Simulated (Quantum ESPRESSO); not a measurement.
# Monolayer T-PtS2: surface electronic structure, part 4 of 5

How far below the vacuum do the levels of monolayer T-PtS2 lie, and where along the normal do they sit?

Quantum ESPRESSO 7.5; DFT, PBEsol, plane waves, ultrasoft GBRV pseudopotentials, scalar-relativistic (the session's first sound run).

So far, ionisation potential, upper face (eV): step 3 (planar potential and vacuum level) 6.34; step 6 (with spin–orbit coupling: planar potential) 6.28.

### Step 7. With spin–orbit coupling

Level of this step: DFT, PBEsol, plane waves, norm-conserving PseudoDojo pseudopotentials, with spin-orbit coupling (Quantum ESPRESSO).

The bands are solved at chosen points on the fixed potential.

The input, bands.in:

```
&control
  calculation = 'bands'
  prefix = 'pes'
  outdir = './tmp'
  pseudo_dir = './pp'
  verbosity = 'high'
/
&system
  ibrav = 0
  nat = 3
  ntyp = 2
  ecutwfc = 84.0
  ecutrho = 336.0
  occupations = 'smearing'
  nbnd = 46
  smearing = 'fd'
  degauss = 0.00147
  noncolin = .true.
  lspinorb = .true.
/
&electrons
  conv_thr = 1.8e-08
  mixing_beta = 0.3
  electron_maxstep = 120
  mixing_mode = 'local-TF'
  diago_full_acc = .true.
/
ATOMIC_SPECIES
S 32.0600 S.upf
Pt 195.0840 Pt.upf
CELL_PARAMETERS angstrom
 3.543200190 0.000000000 0.000000000
 -1.771600100 3.068499950 0.000000000
 0.000000000 0.000000000 17.287617430
ATOMIC_POSITIONS crystal
S 0.333333330 0.666666670 0.569856050
Pt 0.000000000 0.000000000 0.500000000
S 0.666666670 0.333333330 0.430143950
K_POINTS crystal
61
 0.33333333 0.33333333 0.00000000 1
 0.31666667 0.31666667 0.00000000 1
 0.30000000 0.30000000 0.00000000 1
 0.28333333 0.28333333 0.00000000 1
 0.26666667 0.26666667 0.00000000 1
 0.25000000 0.25000000 0.00000000 1
 ! [... 53 more points ...]
 0.34166667 0.31666667 0.00000000 1
 0.33333333 0.33333333 0.00000000 1
```

Launch:

```bash
$ OMP_NUM_THREADS=1 mpirun -n 4 pw.x -nk 4 -in bands.in > bands.out
```

Log:

```text
[banner, memory and clock lines left out]
Program PWSCF v.7.5 starts

          URL

     Atomic positions and unit cell read from directory:
     ./tmp/pes.save/

     Message from routine setup:
     using ibrav=0 with symmetry is DISCOURAGED, use correct ibrav instead

     G-vector sticks info

     bravais-lattice index     =            0
     lattice parameter (alat)  =       6.6957  a.u.
     unit-cell volume          =    1268.3922 (a.u.)^3
     number of atoms/cell      =            3
     number of atomic types    =            2
     number of electrons       =        30.00
     number of Kohn-Sham states=           46
     kinetic-energy cutoff     =      84.0000  Ry
     charge density cutoff     =     336.0000  Ry
     Exchange-correlation= PBESOL
                           (   1   4  10   8   0   0   0)
     Non magnetic calculation with spin-orbit

     celldm(1)=   6.695678  celldm(2)=   0.000000  celldm(3)=   0.000000
     celldm(4)=   0.000000  celldm(5)=   0.000000  celldm(6)=   0.000000

     crystal axes: (cart. coord. in units of alat)
               a(1) = (   1.000000   0.000000   0.000000 )
               a(2) = (  -0.500000   0.866025   0.000000 )
               a(3) = (   0.000000   0.000000   4.879097 )

     reciprocal axes: (cart. coord. in units 2 pi/alat)
               b(1) = (  1.000000  0.577351 -0.000000 )
               b(2) = (  0.000000  1.154701  0.000000 )
               b(3) = (  0.000000 -0.000000  0.204956 )

     PseudoPot. # 1 for S  read from file:
     ./pp/S.upf
     Pseudo is Norm-conserving + core correction, Zval =  6.0
     Generated using ONCVPSP code by D. R. Hamann
     Using radial grid of 1146 points, 10 beta functions with:
                l(1) =   0
                l(2) =   0
                l(3) =   1
                l(4) =   1
                l(5) =   1
                l(6) =   1
                l(7) =   2
                l(8) =   2
                l(9) =   2
               l(10) =   2

     PseudoPot. # 2 for Pt read from file:
     ./pp/Pt.upf
     Pseudo is Norm-conserving + core correction, Zval = 18.0
     Generated using ONCVPSP code by D. R. Hamann
     Using radial grid of 1358 points, 14 beta functions with:
                l(1) =   0
                l(2) =   0
                l(3) =   1
                l(4) =   1
                l(5) =   1
                l(6) =   1
                l(7) =   2
                l(8) =   2
                l(9) =   2
               l(10) =   2
               l(11) =   3
               l(12) =   3
               l(13) =   3
               l(14) =   3

     atomic species   valence    mass     pseudopotential
     S                 6.00    32.06000     S ( 1.00)
     Pt               18.00   195.08400     Pt( 1.00)

     12 Sym. Ops., with inversion, found

                                    s                        frac. trans.

      isym =  1     identity

 cryst.   s( 1) = (     1          0          0      )
                  (     0          1          0      )
                  (     0          0          1      )

 cart.    s( 1) = (  1.0000000  0.0000000  0.0000000 )
                  (  0.0000000  1.0000000  0.0000000 )
                  (  0.0000000  0.0000000  1.0000000 )

      isym =  2     180 deg rotation - cart. axis [1,0,0]

 cryst.   s( 2) = (     1          0          0      )
                  (    -1         -1          0      )
                  (     0          0         -1      )

 cart.    s( 2) = (  1.0000000  0.0000000  0.0000000 )
                  (  0.0000000 -1.0000000  0.0000000 )
                  (  0.0000000  0.0000000 -1.0000000 )

      isym =  3     120 deg rotation - cryst. axis [0,0,1]

 cryst.   s( 3) = (     0          1          0      )
                  (    -1         -1          0      )
                  (     0          0          1      )

 cart.    s( 3) = ( -0.5000000 -0.8660258  0.0000000 )
                  (  0.8660250 -0.5000000  0.0000000 )
                  (  0.0000000  0.0000000  1.0000000 )

      isym =  4     120 deg rotation - cryst. axis [0,0,-1]

 cryst.   s( 4) = (    -1         -1          0      )
                  (     1          0          0      )
                  (     0          0          1      )

 cart.    s( 4) = ( -0.5000000  0.8660258  0.0000000 )
                  ( -0.8660250 -0.5000000  0.0000000 )
                  (  0.0000000  0.0000000  1.0000000 )

      isym =  5     180 deg rotation - cryst. axis [0,1,0]

 cryst.   s( 5) = (    -1         -1          0      )
[...]
cart.    s( 5) = ( -0.5000000 -0.8660258  0.0000000 )
[...]
isym =  6     180 deg rotation - cryst. axis [1,1,0]

 cryst.   s( 6) = (     0          1          0      )
[...]
cart.    s( 6) = ( -0.5000000  0.8660258  0.0000000 )
[...]
isym =  7     inversion

 cryst.   s( 7) = (    -1          0          0      )
[...]
cart.    s( 7) = ( -1.0000000 -0.0000000  0.0000000 )
[...]
isym =  8     inv. 180 deg rotation - cart. axis [1,0,0]

 cryst.   s( 8) = (    -1          0          0      )
[...]
cart.    s( 8) = ( -1.0000000 -0.0000000  0.0000000 )
[...]
isym =  9     inv. 120 deg rotation - cryst. axis [0,0,1]

 cryst.   s( 9) = (     0         -1          0      )
[...]
cart.    s( 9) = (  0.5000000  0.8660258  0.0000000 )
[...]
isym = 10     inv. 120 deg rotation - cryst. axis [0,0,-1]

 cryst.   s(10) = (     1          1          0      )
[...]
cart.    s(10) = (  0.5000000 -0.8660258  0.0000000 )
[...]
isym = 11     inv. 180 deg rotation - cryst. axis [0,1,0]

 cryst.   s(11) = (     1          1          0      )
                  (     0         -1          0      )
                  (     0          0          1      )

 cart.    s(11) = (  0.5000000  0.8660258  0.0000000 )
                  (  0.8660250 -0.5000000  0.0000000 )
                  (  0.0000000  0.0000000  1.0000000 )

      isym = 12     inv. 180 deg rotation - cryst. axis [1,1,0]

 cryst.   s(12) = (     0         -1          0      )
                  (    -1          0          0      )
                  (     0          0          1      )

 cart.    s(12) = (  0.5000000 -0.8660258  0.0000000 )
                  ( -0.8660250 -0.5000000  0.0000000 )
                  (  0.0000000  0.0000000  1.0000000 )

   Cartesian axes

     site n.     atom                  positions (alat units)
         1        S      tau(   1) = (  -0.0000000   0.5773500   2.7803829  )
[...]
Starting wfcs are   36 randomized atomic wfcs +   10 random wfcs

     Band Structure Calculation
     Davidson diagonalization with overlap

     Computing kpt #:     1  of    16 on this pool

     Computing kpt #:     2  of    16 on this pool

     Computing kpt #:     3  of    16 on this pool

     Computing kpt #:     4  of    16 on this pool

     Computing kpt #:     5  of    16 on this pool

     Computing kpt #:     6  of    16 on this pool

     Computing kpt #:     7  of    16 on this pool

     Computing kpt #:     8  of    16 on this pool

     Computing kpt #:     9  of    16 on this pool

     Computing kpt #:    10  of    16 on this pool

     Computing kpt #:    11  of    16 on this pool

     Computing kpt #:    12  of    16 on this pool

     Computing kpt #:    13  of    16 on this pool

     Computing kpt #:    14  of    16 on this pool

     Computing kpt #:    15  of    16 on this pool

     Computing kpt #:    16  of    16 on this pool

     ethr =  6.00E-11,  avg # of iterations = 63.3

     End of band structure calculation

          k = 0.3333 0.5774 0.0000 ( 16464 PWs)   bands (ev):

  -100.0774-100.0774 -65.3684 -65.3684 -50.3963 -50.3963 -50.3013 -50.3013
   -13.8197 -13.8197 -13.7365 -13.7365  -7.1894  -7.1894  -7.1245  -7.1245
    -6.8740  -6.8740  -5.4020  -5.4020  -4.9116  -4.9116  -4.1980  -4.1980
    -3.9119  -3.9119  -2.3498  -2.3498  -2.1863  -2.1863   0.6303   0.6303
     0.7201   0.7201   5.4376   5.4376   7.3043   7.3043   7.5646   7.5646
     7.8201   7.8201   7.8518   7.8518   8.5614   8.5614

          k = 0.3167 0.5485 0.0000 ( 16476 PWs)   bands (ev):

  -100.0774-100.0774 -65.3684 -65.3684 -50.3962 -50.3962 -50.3013 -50.3013
   -13.8241 -13.8241 -13.7417 -13.7417  -7.2891  -7.2891  -7.0671  -7.0671
    -6.8083  -6.8083  -5.4083  -5.4083  -4.9340  -4.9340  -4.1803  -4.1803
    -3.8945  -3.8945  -2.4038  -2.4038  -2.1419  -2.1419   0.5807   0.5807
     0.7880   0.7880   5.4228   5.4228   7.1415   7.1415   7.5696   7.5696
     7.8434   7.8434   7.9444   7.9444   8.5369   8.5369

          k = 0.3000 0.5196 0.0000 ( 16454 PWs)   bands (ev):

  -100.0774-100.0774 -65.3684 -65.3684 -50.3959 -50.3959 -50.3012 -50.3012
   -13.8417 -13.8417 -13.7550 -13.7550  -7.3917  -7.3917  -7.0345  -7.0345
    -6.6718  -6.6718  -5.4302  -5.4302  -4.9964  -4.9964  -4.1306  -4.1306
    -3.8327  -3.8327  -2.5186  -2.5186  -2.0507  -2.0507   0.5164   0.5164
     0.8968   0.8968   5.3904   5.3904   6.8417   6.8417   7.6057   7.6057
     7.8347   7.8347   8.0299   8.0299   8.4560   8.4560

          k = 0.2833 0.4907 0.0000 ( 16476 PWs)   bands (ev):

  -100.0774-100.0774 -65.3683 -65.3683 -50.3954 -50.3954 -50.3011 -50.3011
   -13.8867 -13.8867 -13.7637 -13.7637  -7.4528  -7.4528  -7.0156  -7.0156
    -6.5299  -6.5299  -5.4700  -5.4700  -5.0801  -5.0801  -4.0597  -4.0597
    -3.7204  -3.7204  -2.6492  -2.6492  -1.9470  -1.9470   0.4645   0.4645
     1.0018   1.0018   5.3530   5.3530   6.5513   6.5513   7.5513   7.5513
     7.8297   7.8297   8.0133   8.0133   8.3290   8.3290

          k = 0.2667 0.4619 0.0000 ( 16482 PWs)   bands (ev):

  -100.0774-100.0774 -65.3682 -65.3682 -50.3947 -50.3947 -50.3009 -50.3009
[...]
7.7924   7.7924   8.0085   8.0085   8.2117   8.2117

          k = 0.2500 0.4330 0.0000 ( 16458 PWs)   bands (ev):

  -100.0774-100.0774 -65.3680 -65.3680 -50.3938 -50.3938 -50.3007 -50.3007
[...]
7.7162   7.7162   8.0084   8.0084   8.1145   8.1145

          k = 0.2333 0.4041 0.0000 ( 16458 PWs)   bands (ev):

  -100.0774-100.0774 -65.3678 -65.3678 -50.3926 -50.3926 -50.3004 -50.3004
[...]
7.6230   7.6230   7.8292   7.8292   7.8957   7.8957

          k = 0.2167 0.3753 0.0000 ( 16466 PWs)   bands (ev):

  -100.0775-100.0775 -65.3676 -65.3676 -50.3911 -50.3911 -50.3001 -50.3001
[...]
7.4264   7.4264   7.5700   7.5700   7.7793   7.7793

          k = 0.2000 0.3464 0.0000 ( 16484 PWs)   bands (ev):

  -100.0775-100.0775 -65.3674 -65.3674 -50.3895 -50.3895 -50.2998 -50.2998
[...]
7.1679   7.1679   7.2886   7.2886   7.8194   7.8194

          k = 0.1833 0.3175 0.0000 ( 16484 PWs)   bands (ev):

  -100.0775-100.0775 -65.3671 -65.3671 -50.3877 -50.3877 -50.2995 -50.2995
[...]
6.9179   6.9179   7.0155   7.0155   7.8287   7.8287

          k = 0.1667 0.2887 0.0000 ( 16474 PWs)   bands (ev):

  -100.0776-100.0776 -65.3668 -65.3668 -50.3858 -50.3858 -50.2992 -50.2992
[...]
6.6762   6.6762   6.7622   6.7622   7.5834   7.5834

          k = 0.1500 0.2598 0.0000 ( 16478 PWs)   bands (ev):

  -100.0776-100.0776 -65.3666 -65.3666 -50.3838 -50.3838 -50.2988 -50.2988
[...]
6.4314   6.4314   6.5296   6.5296   7.3784   7.3784

          k = 0.1333 0.2309 0.0000 ( 16486 PWs)   bands (ev):

  -100.0777-100.0777 -65.3663 -65.3663 -50.3819 -50.3819 -50.2985 -50.2985
[...]
6.1862   6.1862   6.3106   6.3106   7.2320   7.2320

          k = 0.1167 0.2021 0.0000 ( 16504 PWs)   bands (ev):

  -100.0777-100.0777 -65.3660 -65.3660 -50.3799 -50.3799 -50.2982 -50.2982
[...]
5.9470   5.9470   6.1298   6.1298   7.1312   7.1312

          k = 0.1000 0.1732 0.0000 ( 16497 PWs)   bands (ev):

  -100.0777-100.0777 -65.3657 -65.3657 -50.3781 -50.3781 -50.2979 -50.2979
[...]
5.7308   5.7308   6.0670   6.0670   7.0555   7.0555

          k = 0.0833 0.1443 0.0000 ( 16479 PWs)   bands (ev):

  -100.0778-100.0778 -65.3655 -65.3655 -50.3765 -50.3765 -50.2976 -50.2976
[...]
5.5498   5.5498   6.1346   6.1346   6.9840   6.9840

[...]
k = 0.3917 0.4763 0.0000 ( 16474 PWs)   bands (ev):

  -100.0774-100.0774 -65.3683 -65.3683 -50.3956 -50.3956 -50.3010 -50.3010
[...]
7.7837   7.7837   7.9841   7.9841   8.7198   8.7198

          k = 0.3833 0.4907 0.0000 ( 16472 PWs)   bands (ev):

  -100.0774-100.0774 -65.3683 -65.3683 -50.3958 -50.3958 -50.3011 -50.3011
[...]
7.7981   7.7981   8.1118   8.1118   8.6820   8.6820

          k = 0.3750 0.5052 0.0000 ( 16476 PWs)   bands (ev):

  -100.0774-100.0774 -65.3683 -65.3683 -50.3959 -50.3959 -50.3012 -50.3012
[...]
7.8111   7.8111   8.2263   8.2263   8.5668   8.5668

          k = 0.3667 0.5196 0.0000 ( 16474 PWs)   bands (ev):

  -100.0774-100.0774 -65.3684 -65.3684 -50.3960 -50.3960 -50.3012 -50.3012
[...]
7.8224   7.8224   8.2929   8.2929   8.4465   8.4465

          k = 0.3583 0.5340 0.0000 ( 16470 PWs)   bands (ev):

  -100.0774-100.0774 -65.3684 -65.3684 -50.3961 -50.3961 -50.3013 -50.3013
[...]
7.8319   7.8319   8.1926   8.1926   8.4628   8.4628

          k = 0.3500 0.5485 0.0000 ( 16470 PWs)   bands (ev):

  -100.0774-100.0774 -65.3684 -65.3684 -50.3962 -50.3962 -50.3013 -50.3013
[...]
7.8390   7.8390   8.0337   8.0337   8.5176   8.5176

          k = 0.3417 0.5629 0.0000 ( 16472 PWs)   bands (ev):

  -100.0774-100.0774 -65.3684 -65.3684 -50.3963 -50.3963 -50.3013 -50.3013
   -13.8209 -13.8209 -13.7375 -13.7375  -7.2326  -7.2326  -7.0958  -7.0958
    -6.8537  -6.8537  -5.4031  -5.4031  -4.9168  -4.9168  -4.1940  -4.1940
    -3.9086  -3.9086  -2.3621  -2.3621  -2.1768  -2.1768   0.6148   0.6148
     0.7411   0.7411   5.4325   5.4325   7.2757   7.2757   7.5244   7.5244
     7.8419   7.8419   7.8929   7.8929   8.5518   8.5518

          k = 0.3333 0.5774 0.0000 ( 16464 PWs)   bands (ev):

  -100.0774-100.0774 -65.3684 -65.3684 -50.3963 -50.3963 -50.3013 -50.3013
   -13.8197 -13.8197 -13.7365 -13.7365  -7.1894  -7.1894  -7.1245  -7.1245
    -6.8740  -6.8740  -5.4020  -5.4020  -4.9116  -4.9116  -4.1980  -4.1980
    -3.9119  -3.9119  -2.3498  -2.3498  -2.1863  -2.1863   0.6303   0.6303
     0.7201   0.7201   5.4376   5.4376   7.3043   7.3043   7.5646   7.5646
     7.8201   7.8201   7.8518   7.8518   8.5614   8.5614

     XML data file, pseudopotentials, collected wavefunctions

                                        0.00s GPU  (    1115 calls)
```

It took 6.2 min on 4 MPI ranks of Intel Xeon Platinum 8488C (Sapphire Rapids), shared host; 25 min of CPU time.

This step gave:

* gap on the path: 1.732 eV
* least direct gap on the path: 1.819 eV
* valence top on path: -3.00e-4 eV

Electronic bands along the path, in eV, zero at the valence-band maximum; v1 is the highest filled band, c1 the lowest empty one:

```csv
point,v4,v3,v2,v1,c1,c2,c3,c4
K,-0.89,-0.89,-0.73,-0.73,2.09,2.09,2.18,2.18
Γ,-0.52,-0.52,-0.29,-0.29,3.12,3.12,3.40,3.40
M,-1.58,-1.58,-1.49,-1.49,2.79,2.79,3.08,3.08
K,-0.89,-0.89,-0.73,-0.73,2.09,2.09,2.18,2.18
```

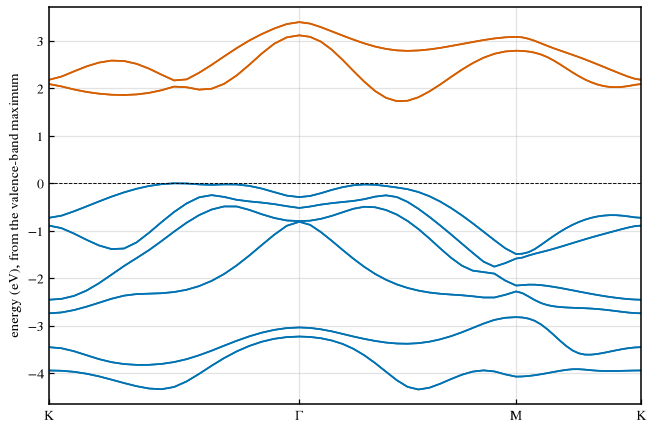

Electronic bands along the path; lines of filled and empty bands in two colours.

On this path the gap is indirect, 1.73 eV, with the valence top between K and Γ and the conduction bottom between Γ and M. The least direct gap is 1.82 eV.

(Continued in part 5 of 5.)

[Logs are printed without paths, hosts, clocks, repeated set-up lines and the standing remarks that a program may print on its own settings, such as how far it seeks lower states.]

[Hosts, paths, dates, database ids (printed as entryN), source tags and the programs' standing remarks are cut or masked in the printed files.]

[Maps of the electrostatic potential energy from the unnamed code leave out the sawtooth potential of an applied field or a dipole correction, so their vacuum need not be flat; work functions include it.]
